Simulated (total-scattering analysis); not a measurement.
# Fcc Pd on heating

500 atoms of fcc Pd were heated step by step at zero pressure. The method: classical molecular dynamics, EAM universal-3 functions (Foiles, Baskes and Daw, Phys. Rev. B 33, 7983 (1986)). Each point is an average over 5.2 ps; the energy holds the mean potential energy and 3/2 kT of motion. The run at 1680 K is left out, neither a sound crystal nor a full liquid.

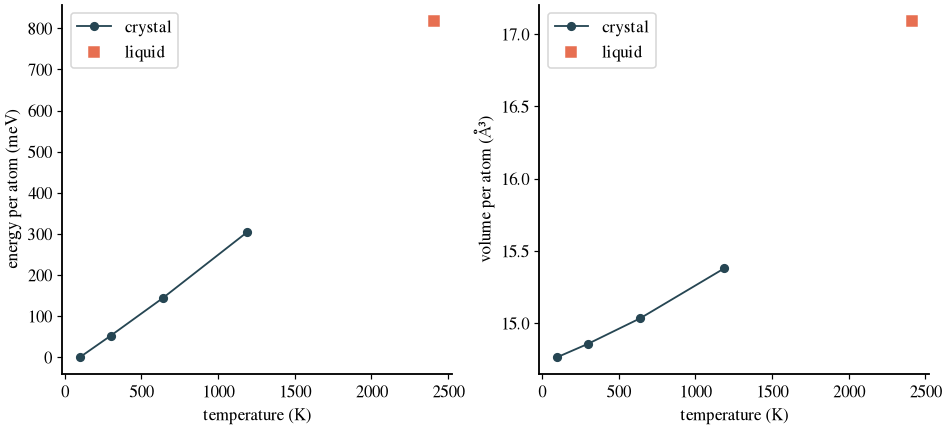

In the crystal the energy rises in a nearly straight line. Up to 640 K its slope is 3.09 k per atom (k is Boltzmann's constant). Classical mechanics gives 3 k for atoms on harmonic springs, half in motion and half in the springs: the rule of Dulong and Petit. Quantum effects, which this run leaves out, would lower it at low temperature. The volume per atom grows with it. A straight line up to 640 K means a linear expansion coefficient of 11 × 10⁻⁶ per K (a third of the relative slope of the volume). That is this potential's value, not a measured one. The crystal still holds at 1190 K, and the run at 2410 K is liquid. The melting point can't be read off from that: a small perfect crystal without a surface overheats, so it may even lie below 1190 K.

```
T (K)    state  energy from the first point (meV/atom)  volume (Å³/atom)
  100  crystal                                     0.0            14.765
  300  crystal                                    52.2            14.857
  640  crystal                                   143.8            15.033
 1190  crystal                                   304.2            15.380
 2410   liquid                                   816.8            17.088
```

Unless a measurement is named, the values are calculated.

Run time: 9.5 s on 1 thread of AMD EPYC 9R45 (Zen 5), shared host (LAMMPS, dynamics of 29001 steps in all, Pd, 500 atoms).
